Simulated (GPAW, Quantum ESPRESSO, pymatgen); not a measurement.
## Cs2SnI6: is the PBE cell converged?

The experiment: a structure determination of Cs2SnI6 (doi:10.1021/ic401215x, 2013; from the Crystallography Open Database) gives coordinates of symmetry Fm-3m and, in the standard setting, a = 11.6276 Å, at 293 K. No second independent entry passed a screen for date, conditions and known doubts. An edge of 11.6416 Å at 300 K is reported in pmc:9919842. The calculations give a static lattice, without the thermal and zero-point expansion that the measured cell holds, so a cell somewhat smaller than measured can be the better one. The base settings aren't converged: a higher cutoff moves the PBE volume by -1.5 %. Before PBE is judged against this, how far do numerical settings and the program move its result?

Method: plane-wave DFT, scalar-relativistic, without spin-orbit coupling; levels PBE, program as each step says, in Quantum ESPRESSO 7.5.

### Step 1. The structure

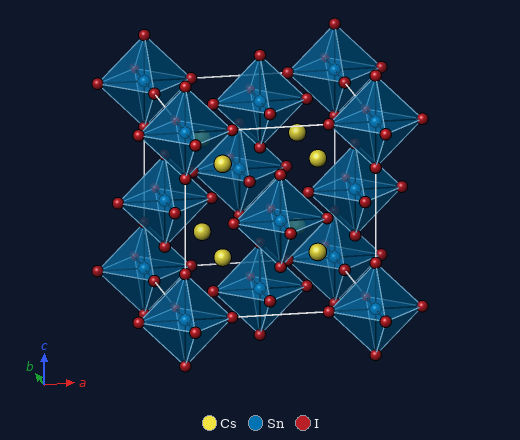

The starting structure, seen slightly off an axis (caesium yellow, tin blue, iodine red). This picture shows the conventional cell, with its axes. Some periodic images of atoms are drawn too.

### Step 2. PBE, the base run (Quantum ESPRESSO, GBRV 1.5 ultrasoft)

The work starts with PBE at the base settings of this series. The cutoff is 544 eV.

pw.in reads:

```
&control
  calculation = 'vc-relax'
  pseudo_dir = './'
  outdir = './tmp'
  disk_io = 'none'
  tstress = .true.
  tprnfor = .true.
  forc_conv_thr = 3.89e-04
  etot_conv_thr = 1.0e-4
  nstep = 60
/
&system
  ibrav = 0
  nat = 9
  ntyp = 3
  ecutwfc = 40
  ecutrho = 240
  occupations = 'smearing'
  smearing = 'fd'
  degauss = 0.00367
/
&electrons
  conv_thr = 4.5e-08
  mixing_beta = 0.4
  electron_maxstep = 120
/
&ions
/
&cell
  press_conv_thr = 0.15
/
ATOMIC_SPECIES
  Cs 132.905 cs_pbe_v1.uspp.F.UPF
  Sn 118.710 sn_pbe_v1.4.uspp.F.UPF
  I 126.904 i_pbe_v1.uspp.F.UPF
CELL_PARAMETERS angstrom
  0.00000000 5.81380000 5.81380000
  5.81380000 0.00000000 5.81380000
  5.81380000 5.81380000 0.00000000
ATOMIC_POSITIONS crystal
  Cs 0.25000000 0.25000000 0.25000000
  Cs 0.75000000 0.75000000 0.75000000
  Sn 0.00000000 0.00000000 0.00000000
  I 0.75464000 0.24536000 0.24536000
  I 0.24536000 0.75464000 0.24536000
  I 0.24536000 0.75464000 0.75464000
  I 0.75464000 0.24536000 0.75464000
  I 0.24536000 0.24536000 0.75464000
  I 0.75464000 0.75464000 0.24536000
K_POINTS automatic
  4 4 4 0 0 0
```

On the command line:

```console
OMP_NUM_THREADS=1 mpirun -n 4 pw.x -nk 4 -in pw.in > pw.x.log
```

Log:

```text
Program PWSCF v.7.5 starts

     This program is part of the open-source Quantum ESPRESSO suite
     for quantum simulation of materials; please cite
         "P. Giannozzi et al., J. Phys.:Condens. Matter 21 395502 (2009);
         "P. Giannozzi et al., J. Phys.:Condens. Matter 29 465901 (2017);
         "P. Giannozzi et al., J. Chem. Phys. 152 154105 (2020);
          URL
     in publications or presentations arising from this work. More details at

     Parallel version (MPI & OpenMP), running on       4 processor cores
     Number of MPI processes:                 4
     Threads/MPI process:                     1

     MPI processes distributed on     1 nodes
     44394 MiB available memory on the printing compute node when the environment starts

     Current dimensions of program PWSCF are:
     Max number of different atomic species (ntypx) = 10
     Max number of k-points (npk) =  40000
     Max angular momentum in pseudopotentials (lmaxx) =  4
     Message from routine setup:
     using ibrav=0 with symmetry is DISCOURAGED, use correct ibrav instead

     K-points division:     npool     =       4
     Subspace diagonalization in iterative solution of the eigenvalue problem:
     a serial algorithm will be used

     G-vector sticks info
     --------------------
     sticks:   dense  smooth     PW     G-vecs:    dense   smooth      PW
     Sum        4009    2677    745               166311    90777   13323

     Using Slab Decomposition

     bravais-lattice index     =            0
     lattice parameter (alat)  =      15.5372  a.u.
     unit-cell volume          =    2652.2036 (a.u.)^3
     number of atoms/cell      =            9
     number of atomic types    =            3
     number of electrons       =        74.00
     number of Kohn-Sham states=           44
     kinetic-energy cutoff     =      40.0000  Ry
     charge density cutoff     =     240.0000  Ry
     scf convergence threshold =      4.5E-08
     mixing beta               =       0.4000
     number of iterations used =            8  plain     mixing
     energy convergence thresh.=      1.0E-04
     force convergence thresh. =      3.9E-04
     press convergence thresh. =      1.5E-01
     Exchange-correlation= SLA  PW   PBE  PBE
                           (   1   4   3   4   0   0   0)
     nstep                     =           60

     celldm(1)=  15.537243  celldm(2)=   0.000000  celldm(3)=   0.000000
     celldm(4)=   0.000000  celldm(5)=   0.000000  celldm(6)=   0.000000

     crystal axes: (cart. coord. in units of alat)
               a(1) = (   0.000000   0.707107   0.707107 )
               a(2) = (   0.707107   0.000000   0.707107 )
               a(3) = (   0.707107   0.707107   0.000000 )

     reciprocal axes: (cart. coord. in units 2 pi/alat)
               b(1) = ( -0.707107  0.707107  0.707107 )
               b(2) = (  0.707107 -0.707107  0.707107 )
               b(3) = (  0.707107  0.707107 -0.707107 )

     PseudoPot. # 1 for Cs read from file:
     ./cs_pbe_v1.uspp.F.UPF
     Pseudo is Ultrasoft + core correction, Zval =  9.0
     Generated by new atomic code, or converted to UPF format
     Using radial grid of  905 points,  6 beta functions with:
                l(1) =   0
                l(2) =   0
                l(3) =   1
                l(4) =   1
                l(5) =   2
                l(6) =   2
     Q(r) pseudized with  6 coefficients,  rinner =    1.500   1.500   1.500
                                                       1.500   1.500

     PseudoPot. # 2 for Sn read from file:
     ./sn_pbe_v1.4.uspp.F.UPF
     Pseudo is Ultrasoft + core correction, Zval = 14.0
     Generated by new atomic code, or converted to UPF format
     Using radial grid of  891 points,  6 beta functions with:
                l(1) =   0
                l(2) =   0
                l(3) =   1
                l(4) =   1
[...]
Q(r) pseudized with  8 coefficients,  rinner =    1.350   1.350   1.350
                                                       1.350   1.350

     PseudoPot. # 3 for I  read from file:
     ./i_pbe_v1.uspp.F.UPF
     Pseudo is Ultrasoft + core correction, Zval =  7.0
     Generated by new atomic code, or converted to UPF format
     Using radial grid of  893 points,  6 beta functions with:
[...]
Q(r) pseudized with  8 coefficients,  rinner =    1.500   1.500   1.500
                                                       1.500   1.500

     atomic species   valence    mass     pseudopotential
     Cs                9.00   132.90500     Cs( 1.00)
     Sn               14.00   118.71000     Sn( 1.00)
     I                 7.00   126.90400     I ( 1.00)

     48 Sym. Ops., with inversion, found

   Cartesian axes

     site n.     atom                  positions (alat units)
         1        Cs     tau(   1) = (   0.3535534   0.3535534   0.3535534  )
         2        Cs     tau(   2) = (   1.0606602   1.0606602   1.0606602  )
         3        Sn     tau(   3) = (   0.0000000   0.0000000   0.0000000  )
         4        I      tau(   4) = (   0.3469914   0.7071068   0.7071068  )
         5        I      tau(   5) = (   0.7071068   0.3469914   0.7071068  )
[...]
Using radial grid of  905 points,  6 beta functions with:
[...]
Q(r) pseudized with  6 coefficients,  rinner =    1.500   1.500   1.500
                                                       1.500   1.500

     PseudoPot. # 2 for Sn read from file:
     ./sn_pbe_v1.4.uspp.F.UPF
     Pseudo is Ultrasoft + core correction, Zval = 14.0
     Generated by new atomic code, or converted to UPF format
     Using radial grid of  891 points,  6 beta functions with:
[...]
Q(r) pseudized with  8 coefficients,  rinner =    1.350   1.350   1.350
                                                       1.350   1.350

     PseudoPot. # 3 for I  read from file:
     ./i_pbe_v1.uspp.F.UPF
     Pseudo is Ultrasoft + core correction, Zval =  7.0
     Generated by new atomic code, or converted to UPF format
     Using radial grid of  893 points,  6 beta functions with:
[...]
l(2) =   0
                l(3) =   1
                l(4) =   1
                l(5) =   2
                l(6) =   2
     Q(r) pseudized with  8 coefficients,  rinner =    1.500   1.500   1.500
                                                       1.500   1.500

     atomic species   valence    mass     pseudopotential
     Cs                9.00   132.90500     Cs( 1.00)
     Sn               14.00   118.71000     Sn( 1.00)
     I                 7.00   126.90400     I ( 1.00)

     48 Sym. Ops., with inversion, found

   Cartesian axes

     site n.     atom                  positions (alat units)
         1        Cs     tau(   1) = (   0.3654073   0.3654073   0.3654073  )
         2        Cs     tau(   2) = (   1.0962218   1.0962218   1.0962218  )
         3        Sn     tau(   3) = (  -0.0000000   0.0000000   0.0000000  )
         4        I      tau(   4) = (   0.3541573   0.7308145   0.7308145  )
         5        I      tau(   5) = (   0.7308145   0.3541573   0.7308145  )
         6        I      tau(   6) = (   1.1074717   0.7308145   0.7308145  )
         7        I      tau(   7) = (   0.7308145   1.1074717   0.7308145  )
         8        I      tau(   8) = (   0.7308145   0.7308145   0.3541573  )
         9        I      tau(   9) = (   0.7308145   0.7308145   1.1074717  )

     number of k points=     8  Fermi-Dirac smearing, width (Ry)=  0.0037
     [... k-point list left out ...]

     Dense  grid:   184007 G-vectors     FFT dimensions: (  80,  80,  80)

     Smooth grid:    99965 G-vectors     FFT dimensions: (  72,  72,  72)

     Estimated max dynamical RAM per process >     332.86 MB

     Estimated total dynamical RAM >       1.17 GB

     Check: negative core charge=   -0.000001

     Initial potential from superposition of free atoms

     starting charge      72.9205, renormalised to      74.0000
     Starting wfcs are   59 randomized atomic wfcs

[...]
per-process dynamical memory:   174.2 Mb

     Self-consistent Calculation

[...]
total energy              =    -679.88785557 Ry
[...]
iteration #  6     ecut=    40.00 Ry     beta= 0.40
     Davidson diagonalization with overlap
     ethr =  9.82E-08,  avg # of iterations =  2.8

     total cpu time spent up to now is      414.5 secs

     total energy              =    -679.88787694 Ry
     estimated scf accuracy    <       0.00000596 Ry

     iteration #  7     ecut=    40.00 Ry     beta= 0.40
     Davidson diagonalization with overlap
     ethr =  8.06E-09,  avg # of iterations =  4.2

     total cpu time spent up to now is      419.5 secs

     total energy              =    -679.88787989 Ry
     estimated scf accuracy    <       0.00000059 Ry

     iteration #  8     ecut=    40.00 Ry     beta= 0.40
     Davidson diagonalization with overlap
     ethr =  7.91E-10,  avg # of iterations =  5.6

     total cpu time spent up to now is      425.7 secs

     total energy              =    -679.88788046 Ry
     estimated scf accuracy    <       0.00000011 Ry

     iteration #  9     ecut=    40.00 Ry     beta= 0.40
     Davidson diagonalization with overlap
     ethr =  1.48E-10,  avg # of iterations =  4.1

     total cpu time spent up to now is      430.9 secs

     total energy              =    -679.88788050 Ry
     estimated scf accuracy    <          4.9E-09 Ry

     iteration # 10     ecut=    40.00 Ry     beta= 0.40
     Davidson diagonalization with overlap
     ethr =  6.57E-12,  avg # of iterations =  5.1

     total cpu time spent up to now is      436.0 secs

     End of self-consistent calculation
     [... eigenvalues left out ...]
     the Fermi energy is     2.6724 ev

!    total energy              =    -679.88788051 Ry
     estimated scf accuracy    <          3.3E-10 Ry
     smearing contrib. (-TS)   =      -0.00026678 Ry
     internal energy E=F+TS    =    -679.88761372 Ry

     The total energy is F=E-TS. E is the sum of the following terms:
     one-electron contribution =    -151.83812632 Ry
     hartree contribution      =     105.68437419 Ry
     xc contribution           =    -393.93674825 Ry
     ewald contribution        =    -239.79711335 Ry

     convergence has been achieved in  10 iterations

     Forces acting on atoms (cartesian axes, Ry/au):

[...]
atom    5 type  3   force =    -0.00000000    0.00004669    0.00000000
     atom    6 type  3   force =    -0.00004669   -0.00000000    0.00000000
     atom    7 type  3   force =     0.00000000   -0.00004669   -0.00000000
     atom    8 type  3   force =    -0.00000000    0.00000000    0.00004669
     atom    9 type  3   force =     0.00000000   -0.00000000   -0.00004669

     Total force =     0.000114     Total SCF correction =     0.000004

     Computing stress (Cartesian axis) and pressure

          total   stress  (Ry/bohr**3)                   (kbar)     P=        0.14
   0.00000094   0.00000000   0.00000000            0.14        0.00        0.00
   0.00000000   0.00000094   0.00000000            0.00        0.14        0.00
   0.00000000   0.00000000   0.00000094            0.00        0.00        0.14

     Message from routine punch:
     Nothing written, as per user request (disk_io='none')

     [... timings left out ...]
=------------------------------------------------------------------------------=
   JOB DONE.
=------------------------------------------------------------------------------=
```

Elapsed: 7.4 min, on 4 MPI ranks of Arm Neoverse V1, shared host; peak memory 1.4 GiB; 29 min of CPU time.

Step by step:

```csv
step,energy less that of the first step (eV),largest force (eV/Å),volume (Å³)
1,0.0000,0.3007,393.02
2,-0.0376,0.2102,396.17
3,-0.0685,0.1234,399.66
4,-0.0989,0.0118,404.94
5,-0.1176,0.1194,412.77
6,-0.1207,0.1359,414.94
7,-0.1250,0.1410,417.32
8,-0.1320,0.1363,420.92
9,-0.1417,0.1118,426.35
10,-0.1508,0.0450,434.59
11,-0.1517,0.0156,435.37
12,-0.1519,0.0015,434.66
13,-0.1519,0.0010,433.89
14,-0.1557,0.0012,433.89
```

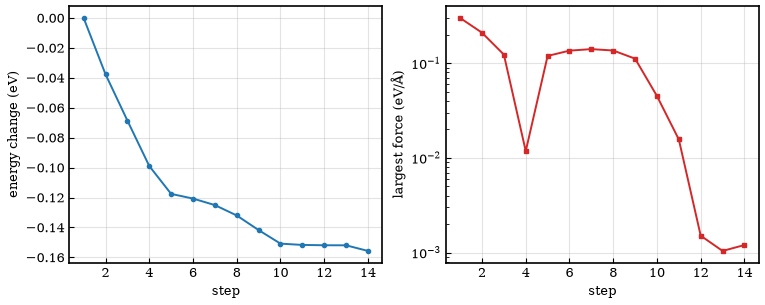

Energy and largest force along the relaxation.

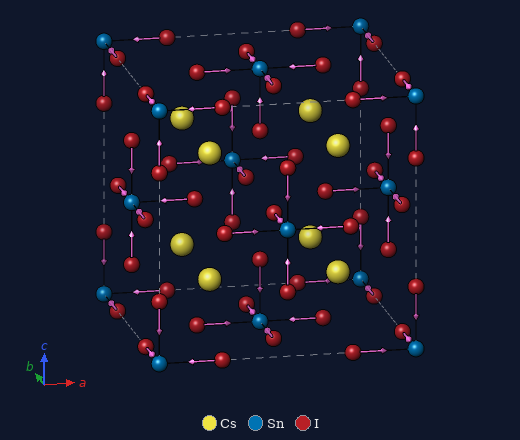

Displacements in the relaxation, exaggerated, measured against the changing cell; the longest in the cell stands for 0.04 Å. Some periodic images of atoms are drawn too.

```csv
"conventional cell, symmetrised",before,after,change
a (Å),11.628,12.017,+3.4 %
b (Å),11.628,12.017,+3.4 %
c (Å),11.628,12.017,+3.4 %
volume (Å³/atom),43.67,48.21,+10.4 %
```

The atoms that moved most (Å, as changes of fractional coordinates times the final cell):

```csv
atom,dx,dy,dz,length
I4,-0.037,0.000,0.000,0.037
I5,0.000,-0.037,0.000,0.037
I8,0.000,0.000,-0.037,0.037
I6,0.037,0.000,0.000,0.037
I7,0.000,0.037,0.000,0.037
I9,0.000,0.000,0.037,0.037
```

Final coordinates:

```
CELL_PARAMETERS angstrom
0.00000 6.00872 6.00872
6.00872 0.00000 6.00872
6.00872 6.00872 0.00000
ATOMIC_POSITIONS crystal
Cs 0.25000 0.25000 0.25000
Cs 0.75000 0.75000 0.75000
Sn 0.00000 0.00000 0.00000
I 0.75770 0.24230 0.24230
I 0.24230 0.75770 0.24230
I 0.24230 0.75770 0.75770
I 0.75770 0.24230 0.75770
I 0.24230 0.24230 0.75770
I 0.75770 0.75770 0.24230
```

Quantum ESPRESSO ends a cell relaxation with one calculation on a basis chosen anew, whose energy isn't comparable with those of the walk. The program keeps the symmetry of the start, so no distortion to lower symmetry was tested.

Conventional cell: a = 12.0175 Å (+3.35 %); volume 48.210 Å³ an atom.

PBE: volume error +10.4 %.

### Step 3. PBE, cutoff 735 eV

This run takes the base input with another plane-wave cutoff, for wavefunctions and density alike. Stress converges more slowly with the basis than energy does, so cells feel a low cutoff first.

pw.in, as its differences from that of step 2:

```diff
@@ -15,4 +15,4 @@
   ntyp = 3
-  ecutwfc = 40
-  ecutrho = 240
+  ecutwfc = 54
+  ecutrho = 324
   occupations = 'smearing'
```

Log:

```text
[banner, memory and clock lines left out]
Program PWSCF v.7.5 starts

          URL

     Message from routine setup:
     using ibrav=0 with symmetry is DISCOURAGED, use correct ibrav instead

     G-vector sticks info

     bravais-lattice index     =            0
     lattice parameter (alat)  =      15.5372  a.u.
     unit-cell volume          =    2652.2036 (a.u.)^3
     number of atoms/cell      =            9
[...]
SCF correction compared to forces is large: reduce conv_thr to get better values

     Computing stress (Cartesian axis) and pressure

          total   stress  (Ry/bohr**3)                   (kbar)     P=        0.43
[...]
-0.00000000   0.00000289  -0.00000000           -0.00        0.43       -0.00
   0.00000000  -0.00000000   0.00000289            0.00       -0.00        0.43

     Message from routine punch:
     Nothing written, as per user request (disk_io='none')

     [... timings left out ...]
[key lines of the parts left out:]
!    total energy              =    -679.89696078 Ry
the Fermi energy is     2.7908 ev
convergence has been achieved in  11 iterations
```

Run time: 13 min. Hardware: 4 MPI ranks; peak memory 1.8 GiB.

Conventional cell: a = 11.9556 Å (+2.82 %); volume 47.470 Å³ an atom.

PBE, cutoff 735 eV: volume error +8.7 %, against +10.4 % for PBE; the edges move by 0.51 % at most.

### Step 4. PBE, k-mesh 3×3×3

This run takes the base input with another k-mesh, to see whether the cell has converged in Brillouin-zone sampling.

pw.in, as its differences from that of step 3:

```diff
@@ -15,4 +15,4 @@
   ntyp = 3
-  ecutwfc = 54
-  ecutrho = 324
+  ecutwfc = 40
+  ecutrho = 240
   occupations = 'smearing'
@@ -50,2 +50,2 @@
 K_POINTS automatic
-  4 4 4 0 0 0
+  3 3 3 0 0 0
```

Log:

```text
[banner, memory and clock lines left out]
Program PWSCF v.7.5 starts

          URL

     Message from routine setup:
     using ibrav=0 with symmetry is DISCOURAGED, use correct ibrav instead

     G-vector sticks info

     bravais-lattice index     =            0
     lattice parameter (alat)  =      15.5372  a.u.
     unit-cell volume          =    2652.2036 (a.u.)^3
     number of atoms/cell      =            9
[...]
Total force =     0.000072     Total SCF correction =     0.000005

     Computing stress (Cartesian axis) and pressure

          total   stress  (Ry/bohr**3)                   (kbar)     P=        0.09
[...]
-0.00000000   0.00000059  -0.00000000           -0.00        0.09       -0.00
   0.00000000  -0.00000000   0.00000059            0.00       -0.00        0.09

     Message from routine punch:
     Nothing written, as per user request (disk_io='none')

     [... timings left out ...]
[key lines of the parts left out:]
!    total energy              =    -679.88738676 Ry
the Fermi energy is     2.6427 ev
convergence has been achieved in  10 iterations
```

Run time: 5.1 min. Hardware: 4 MPI ranks; peak memory 1.3 GiB.

Conventional cell: a = 12.0259 Å (+3.43 %); volume 48.312 Å³ an atom.

PBE, k-mesh 3×3×3: volume error +10.6 %, against +10.4 % for PBE; the edges move by 0.07 % at most.

(Part 1 of 2 ends here.)

[Logs are printed without paths, hosts, clocks, repeated set-up lines and the standing remarks that a program may print on its own settings, such as how far it seeks lower states.]

[Hosts, paths, dates, database ids (printed as entryN), source tags and the programs' standing remarks are cut or masked in the printed files.]

[Quantum ESPRESSO's closing line is left out.]
